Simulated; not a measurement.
# YAl2 with a Y vacancy: spectral function in the small cell's zone, part 2 of 3

How much of the parent's band structure survives the defect in YAl2 with a Y vacancy?

DFT, PBEsol, plane-wave PAW, default files, scalar-relativistic.

So far. Step 2 (The host crystal): The run ends at a pressure of -1.27 GPa.

### 4. Effective bands

The supercell folds the bands of 4 small cells together. Projecting each state on the small cell's wave vectors undoes that and gives the initial-state part of what angle-resolved photoemission maps, without matrix elements.

input.yaml

```yaml
crystal:
  lattice:
    - [7.8488734902, 0.0, 0.0]
    - [0.0, 7.8488734902, 0.0]
    - [0.0, 0.0, 7.8488734902]
  atoms:
    - { symbol: "Y", position: [-0.0160444586, -0.0160444586, 0.0160444586] }
    - { symbol: "Y", position: [0.5160444586, 0.5160444586, 0.0160444586] }
    - { symbol: "Y", position: [0.5160444586, -0.0160444586, 0.4839555414] }
    - { symbol: "Y", position: [-0.0160444586, 0.5160444586, 0.4839555414] }
    - { symbol: "Y", position: [0.25, 0.25, 0.25] }
    - { symbol: "Y", position: [0.75, 0.25, 0.75] }
    - { symbol: "Y", position: [0.25, 0.75, 0.75] }
    - { symbol: Al, position: [0.6199852294, 0.6199852294, 0.6335096023] }
    - { symbol: Al, position: [0.1273351489, 0.1273351489, 0.6273351489] }
    - { symbol: Al, position: [0.1335096023, 0.6199852294, 0.1199852294] }
    - { symbol: Al, position: [0.6199852294, 0.1335096023, 0.1199852294] }
    - { symbol: Al, position: [0.6199852294, 0.3664903977, 0.3800147706] }
    - { symbol: Al, position: [0.1335096023, 0.8800147706, 0.3800147706] }
    - { symbol: Al, position: [0.1273351489, 0.3726648511, 0.8726648511] }
    - { symbol: Al, position: [0.6199852294, 0.8800147706, 0.8664903977] }
    - { symbol: Al, position: [0.3726648511, 0.3726648511, 0.6273351489] }
    - { symbol: Al, position: [0.8800147706, 0.8800147706, 0.6335096023] }
    - { symbol: Al, position: [0.8800147706, 0.3664903977, 0.1199852294] }
    - { symbol: Al, position: [0.3664903977, 0.8800147706, 0.1199852294] }
    - { symbol: Al, position: [0.3664903977, 0.6199852294, 0.3800147706] }
    - { symbol: Al, position: [0.8800147706, 0.1335096023, 0.3800147706] }
    - { symbol: Al, position: [0.8800147706, 0.6199852294, 0.8664903977] }
    - { symbol: Al, position: [0.3726648511, 0.1273351489, 0.8726648511] }
kpoints:
  mp_grid: { grid: [4, 4, 4] }
scf:
  occupations: { method: fermi_dirac, width: 0.05 }
  n_extra_bands: 24
hamiltonian:
  xc: pbesol
  pseudopotentials: { kind: paw }
output:
  forces: true
  stress: true
  dos:
    projected:
      site_lists:
        Y1: [0, 1, 2, 3]
        Y5: [4, 5, 6]
        Al8: [7, 9, 10, 11, 12, 14, 16, 17, 18, 19, 20, 21]
        Al9: [8, 13, 15, 22]
    de: 0.05
    e_range: [-30, 12]
    method: { smearing: { sigma: 0.1, scheme: gaussian } }
  eigenstates:
    kpoints:
      - [0.0, 0.0, 0.0]
      - [0.0, 0.1, 0.0]
      - [0.0, 0.2, 0.0]
      - [0.0, 0.3, 0.0]
      - [0.0, 0.4, 0.0]
      - [0.0, 0.5, 0.0]
      # [... 32 more points ...]
      - [0.25, 0.0, 0.0]
      - [0.125, 0.0, 0.0]
    e_range: [-9.0, 4.0]
    unfold: { supercell_matrix: [[-1, 1, 1], [1, -1, 1], [1, 1, -1]] }
```

Started as:

```
$ dft run input.yaml --threads 4 --pin off --max-ram 10240MiB --backend cpu --events-out ev --progress --plain --runs-dir out
```

Numbers of over 12 decimals in the logs are rounded to 6 here.

Output:

```text
[...]
Crystal: 23 atoms, lattice volume = 483.528 Å³
Basis set: ecut = 420 eV, 9459 PW (Γ), exchange–correlation on 108×108×108 points (8 copies of the dense FFT grid, shifted against one another)
Bands: 87, of which v1, the nominal top of the filled ones, is band 63 counted from 1 (62 counted from 0)
Symmetry: 24 space group operations
[...]
k-points: 10 of 64 (time reversal used)
[...]
SCF iter   1: F=—  HF=-34969.157101 eV  |F-HF|=—  |Δ(HF+E_count)|=         —  Δρ=2.56e-3  dr2=9.03e-2  ethr=1.77e-3  ⟨swp⟩=6.8  Hψ=3960  notcnv=0  defer=24
[...]
SCF iter   7: F=-34969.145603 eV  HF=-34969.145603 eV  |F-HF|=4.77e-8  |Δ(HF+E_count)|=   1.42e-8  Δρ=2.81e-6  dr2=7.92e-8  ethr=8.00e-11  ⟨swp⟩=11.9  Hψ=4318  notcnv=0
SCF 1 converged in 7 iterations: F = -34969.145603 eV  dr2 = 7.92e-8
[...]
NSCF: frozen V_eff on 40 k-points
SCF converged after 7 iterations
Free energy (F): -34969.145603 eV
[...]
Internal energy: -34969.059923 eV  (E = F + TS)
E sigma→0 (E₀):  -34969.102763 eV
Entropy (-TS):   -0.085680 eV (-3.725 meV/atom)
Fermi energy:    8.436902 eV
[...]
--- Forces (eV/Å), atoms counted from 1 ---
  atom   1  Y     -0.01185955    -0.01185955     0.01185955
  atom   2  Y      0.01185955     0.01185955     0.01185955
  atom   3  Y      0.01185955    -0.01185955    -0.01185955
  atom   4  Y     -0.01185955     0.01185955    -0.01185955
  atom   5  Y      0.00000000    -0.00000000     0.00000000
  atom   6  Y      0.00000000     0.00000000    -0.00000000
  atom   7  Y      0.00000000    -0.00000000     0.00000000
  atom   8  Al     0.02068423     0.02068423     0.00605461
  atom   9  Al    -0.02812191    -0.02812191    -0.02812191
  atom  10  Al     0.00605461     0.02068423     0.02068423
  atom  11  Al     0.02068423     0.00605461     0.02068423
  atom  12  Al     0.02068423    -0.00605461    -0.02068423
  atom  13  Al     0.00605461    -0.02068423    -0.02068423
  atom  14  Al    -0.02812191     0.02812191     0.02812191
  atom  15  Al     0.02068423    -0.02068423    -0.00605461
  atom  16  Al     0.02812191     0.02812191    -0.02812191
  atom  17  Al    -0.02068423    -0.02068423     0.00605461
  atom  18  Al    -0.02068423    -0.00605461     0.02068423
  atom  19  Al    -0.00605461    -0.02068423     0.02068423
  atom  20  Al    -0.00605461     0.02068423    -0.02068423
  atom  21  Al    -0.02068423     0.00605461    -0.02068423
  atom  22  Al    -0.02068423     0.02068423    -0.00605461
  atom  23  Al     0.02812191    -0.02812191     0.02812191
  max |Σ_I F_I| component: 2.43e-17 eV/Å
--- Stress (GPa, compression-positive) ---
       -2.094336       0.000000      -0.000000
       -0.000000      -2.094336       0.000000
       -0.000000       0.000000      -2.094336
  P = ⅓ Tr σ = -2.0943 GPa (-20.943 kbar)
--- Band table (eV; the first three rows and the last of 10) ---
  k-point 0: bands = [... 59 lower, 8.5364, 8.9636, 8.9636, 9.1016, 9.1801, 9.2018, 9.2018, 9.2018, ... 20 higher]
  k-point 1: bands = [... 59 lower, 8.0480, 8.2831, 8.7115, 8.7115, 8.7121, 9.0392, 9.0410, 9.0410, ... 20 higher]
  k-point 2: bands = [... 59 lower, 7.6245, 7.9683, 8.0594, 8.1055, 8.1055, 9.0284, 9.0557, 9.0557, ... 20 higher]
  k-point 9: bands = [... 59 lower, 8.1748, 8.1748, 8.1748, 8.2438, 8.2438, 8.4369, 9.7149, 9.7149, ... 20 higher]
```

The job ended after 40 s (4 threads of Intel Xeon at 2.60GHz (Ice Lake), shared host; peak memory 2 GiB; 2.6 min of CPU time).

Numbers from this step:

```
pressure                                       : -2.094 GPa
zero of energy                                 : Fermi level
share of occupied states in no projected shell : 0.0059 of the occupied states in the window
DOS at the Fermi level                         : 10.45 states/eV/cell
```

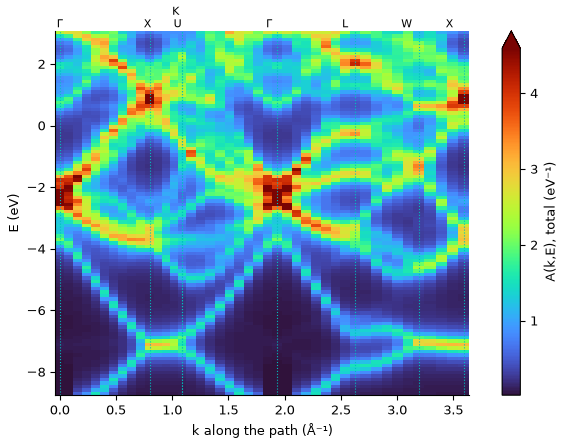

A(k,E), total over k along the path and E. Zero: Fermi level.

Peaks of A(k,E) at the labelled points: for each region the eleven nearest the zero at most, each over 6 % of that point's highest, less those above the energy where the solved bands run out; weight and spread sum the levels within three half widths or 0.3 eV, so near peaks share levels. Peaks of the spectral function, the first 40 of 50 rows:

```
point  weight on  E (eV)  A (1/eV)  weight near the peak  rms spread of levels (eV)
    Γ      total   -3.68     2.066                 1.432                      0.188
    Γ      total   -3.24     1.327                 1.422                      0.188
    Γ      total   -2.48     5.836                 5.429                      0.164
    Γ      total    -2.2     6.143                 7.285                      0.296
    Γ      total   -1.78     4.099                 4.596                      0.213
    Γ      total    0.74      1.87                 1.413                      0.208
    Γ      total    1.92     1.668                  1.07                      0.113
    X      total   -7.12     3.069                 1.985                      0.041
    X      total   -3.66     3.033                 3.523                       0.24
    X      total   -3.34     2.925                 3.523                       0.24
    X      total   -2.46     0.983                 0.524                      0.104
    X      total     0.1     2.476                 2.203                      0.266
    X      total    0.82     5.068                 4.862                      0.221
    X      total    1.66     2.011                  2.22                      0.302
    U      total   -6.88     1.896                 1.962                      0.215
    U      total   -4.82     1.541                 0.908                      0.052
    U      total    -3.7     1.572                 1.097                      0.179
    U      total   -2.84     1.594                 0.961                      0.127
    U      total    -1.3     1.616                 1.204                      0.229
    U      total   -0.56     2.781                 2.208                      0.224
    U      total    0.24     1.638                  1.01                      0.175
    U      total    1.02     2.538                 2.169                      0.197
    U      total    1.62     1.932                 2.437                      0.339
    U      total    2.24     2.375                 2.269                      0.289
    K      total   -6.88     1.896                 1.962                      0.215
    K      total   -4.82     1.541                 0.908                      0.052
    K      total    -3.7     1.572                 1.097                      0.179
    K      total   -2.84     1.594                 0.961                      0.127
    K      total    -1.3     1.616                 1.204                      0.229
    K      total   -0.56     2.781                 2.208                      0.224
    K      total    0.24     1.638                  1.01                      0.175
    K      total    1.02     2.538                 2.169                      0.197
    K      total    1.62     1.932                 2.437                      0.339
    K      total    2.24     2.375                 2.269                      0.289
    L      total   -7.82     1.539                     1                      0.061
    L      total   -6.72      1.34                     1                      0.196
    L      total    -3.3     2.725                  2.25                       0.17
    L      total   -1.56     2.927                     2                      0.094
    L      total   -0.26     3.387                  2.25                      0.088
    L      total    1.28     1.605                  0.75                          0
```

The DOS has structure finer than the step of the table below, so its rows give means over 2 eV, whole bins alone (the curve runs from -24.3 to 2.73 eV). Peaks (eV: height): total -22.5: 97.2, -22.2: 76.6, -1.6: 20.6, 2.2: 22.7; Al 3p -3.7: 6.57, -2.5: 8.98, -2.0: 9.62, -1.6: 12.3; Y 4d 0.2: 8.67, 1.2: 11.1, 2.2: 12.3, 2.5: 8.18; Al 3s -7.7: 4.56, -6.5: 3.44, -4.0: 3.84, -3.7: 4.98; Y 5s 1.2: 1.17, 1.7: 1.16, 2.1: 1.54, 2.5: 1.13.

* holds the states left over by the projection beside any projected weight of its own. Table of DOS by E, zero at the Fermi level; means over each step; values in states/eV/cell:

```
E (eV)   total    Al 3p    Y 4d   Al 3s    Y 5s   Y 5p*  Y 4p
   -22    21.0    0.347  0.0600  0.0385  0.0281       0  20.5
   -20       0        0       0       0       0       0     0
   -18       0        0       0       0       0       0     0
   -16       0        0       0       0       0       0     0
   -14       0        0       0       0       0       0     0
   -12       0        0       0       0       0       0     0
   -10  0.0420  0.00226  1.3e-4  0.0266  0.0128  1.7e-4     0
    -8    4.16     1.40   0.236    2.09   0.348  0.0786     0
    -6    3.57     1.87   0.430    1.11   0.105  0.0463     0
    -4    8.51     4.17    1.36    2.38   0.438   0.168     0
    -2    11.7     7.34    2.95   0.768   0.374   0.232     0
     0    11.0     4.13    5.47   0.712   0.275   0.379     0
```

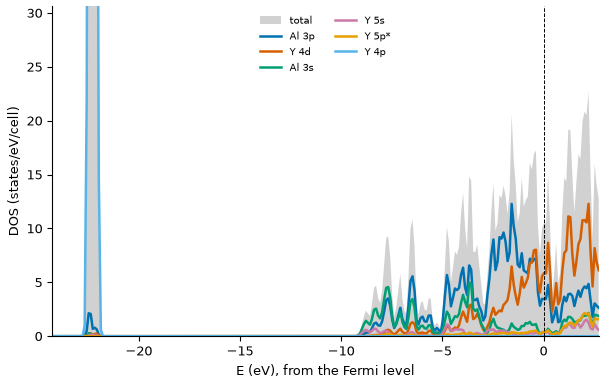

DOS, plotted against E. The peaks of deep states run off the scale.

Sums over each group's atoms; a table of it gives point samples, which can step over narrow peaks. DOS of the group against E, zero at the Fermi level; 7 of 10 lines; values in states/eV:

```
E (eV)  Al8: Al 3p  Y1: Y 4d  Al8: Al 3s  Al9: Al 3p  Y5: Y 4d  Al9: Al 3s  Y1: Y 5s
 -22.5        1.11    0.0456       0.140       0.295     0.135      0.0252    0.0161
 -20.0           0         0           0           0         0           0         0
 -17.5           0         0           0           0         0           0         0
 -15.0           0         0           0           0         0           0         0
 -12.5           0         0           0           0         0           0         0
 -10.0           0         0           0           0         0           0         0
  -7.5        1.38     0.193        1.85       0.510     0.153       0.512    0.0877
  -5.0        1.03     0.106       0.481       0.375    0.0835      0.0586     0.138
  -2.5        5.29      1.18       0.901        1.86     0.893       0.280     0.341
   0.0        2.81      3.28       0.246       0.732      2.63       0.136     0.184
   2.5        2.20      4.11       0.831       0.598      2.93       0.875     0.598
```

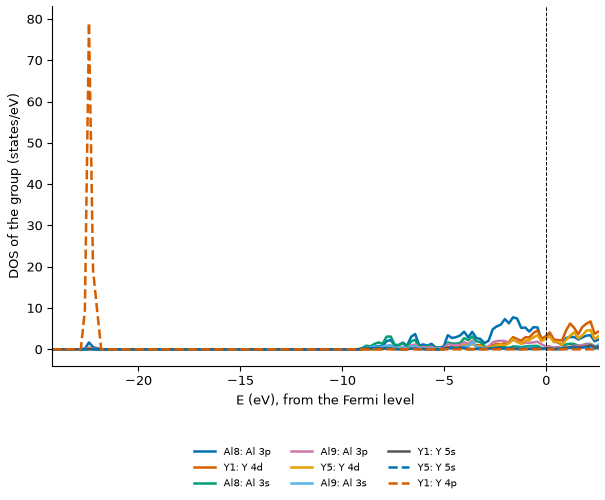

DOS of the group against E.

Simulated valence spectra by photon energy, shown to 13 eV, since a deeper line would dwarf them at some energies; the 100 % can be that line's tail at the edge; this run's widths, added to any smearing of the DOS itself: Gaussian 0.15 eV, Lorentzian 0.2 eV. Table of intensity by binding energy, zero at the Fermi level; values in % of the maximum within 13 eV:

```
binding energy (eV)  21.2 eV  150 eV  400 eV  1486.7 eV  5414.7 eV
                  0     41.8    38.7    40.1       40.0       34.1
                  2     46.4    70.7    58.3       56.6       58.1
                  4     28.9    57.8    48.6       59.4       89.4
                  6     6.92    17.9    14.2       17.8       27.9
                  8     5.12    24.3    19.8       30.7       61.2
                 10    0.226   0.770   0.724       1.30       2.76
                 12        -   0.406   0.458       1.01       2.30
```

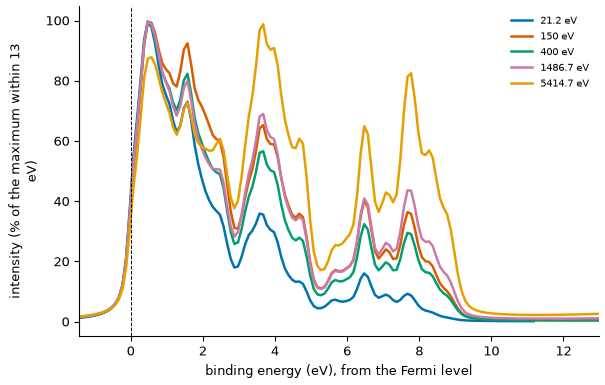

Intensity, plotted against binding energy.

Maxima picked by a test of local sharpness, so broad peaks and shoulders can be missing; peaks within 0.45 eV of a curve's cut are left out. Valence peaks, by row, the first 40 of 47 rows:

```
photon energy (eV)  binding energy (eV)  height (% of the maximum within 13 eV)  main shell  its share (%)
              21.2                  7.7                                   9.294        Y 4d          74.56
              21.2                  7.1                                   8.999        Y 4d           84.7
              21.2                  6.5                                   16.11        Y 4d          86.16
              21.2                 5.65                                   7.373        Y 4d          87.66
              21.2                  3.6                                   36.48        Y 4d          91.47
              21.2                 1.55                                   73.58        Y 4d          95.75
              21.2                  0.5                                     100        Y 4d          97.64
               150                 22.4                                   783.3        Y 4p          99.02
               150                  7.7                                   36.88       Al 3s           55.2
               150                  7.1                                   24.15       Al 3s          42.71
               150                  6.5                                   40.57       Al 3p          39.43
               150                 5.65                                    17.2       Al 3p          41.46
               150                  4.7                                   36.19       Al 3p          46.64
               150                 3.95                                   59.29       Al 3p          35.93
               150                 3.65                                   66.16        Y 4d          34.54
               150                 1.55                                   93.18        Y 4d          52.21
               150                  0.5                                     100        Y 4d          67.42
               400                 22.4                                    1195        Y 4p          99.55
               400                  7.7                                   29.92       Al 3s          59.86
               400                  7.1                                   19.82       Al 3s          45.77
               400                  6.5                                   32.72       Al 3s          38.75
               400                 5.65                                   13.88        Y 4d          38.79
               400                  4.7                                   28.07        Y 4d          33.66
               400                 3.65                                   57.48        Y 4d          47.94
               400                 1.55                                   82.94        Y 4d          70.73
               400                  0.5                                     100        Y 4d           81.3
              1487                 22.4                                    3499        Y 4p          99.85
              1487                  7.7                                   44.34       Al 3s          73.63
              1487                  7.1                                   26.39       Al 3s          62.69
              1487                  6.5                                   41.39       Al 3s          55.83
              1487                 5.65                                   16.92       Al 3s          51.23
              1487                  4.7                                   35.19       Al 3s          45.96
              1487                 3.65                                      70       Al 3s          49.06
              1487                 2.45                                   50.95        Y 4d          53.86
              1487                 1.55                                   80.47        Y 4d          71.88
              1487                  0.5                                     100        Y 4d          80.17
              5415                 22.4                                    8678        Y 4p          99.92
              5415                  8.3                                      57       Al 3s          72.25
              5415                 7.75                                   83.61       Al 3s          80.09
              5415                  7.1                                    43.3       Al 3s          78.24
```

(Continued in part 3 of 3.)

[Logs are printed without paths, hosts, clocks, repeated set-up lines and the standing remarks that a program may print on its own settings, such as how far it seeks lower states.]

[Hosts, paths, dates, database ids (printed as entryN), source tags and the programs' standing remarks are cut or masked in the printed files.]

[Maps of the electrostatic potential energy from the program leave out the sawtooth potential of an applied field or a dipole correction, so their vacuum need not be flat; work functions include it.]
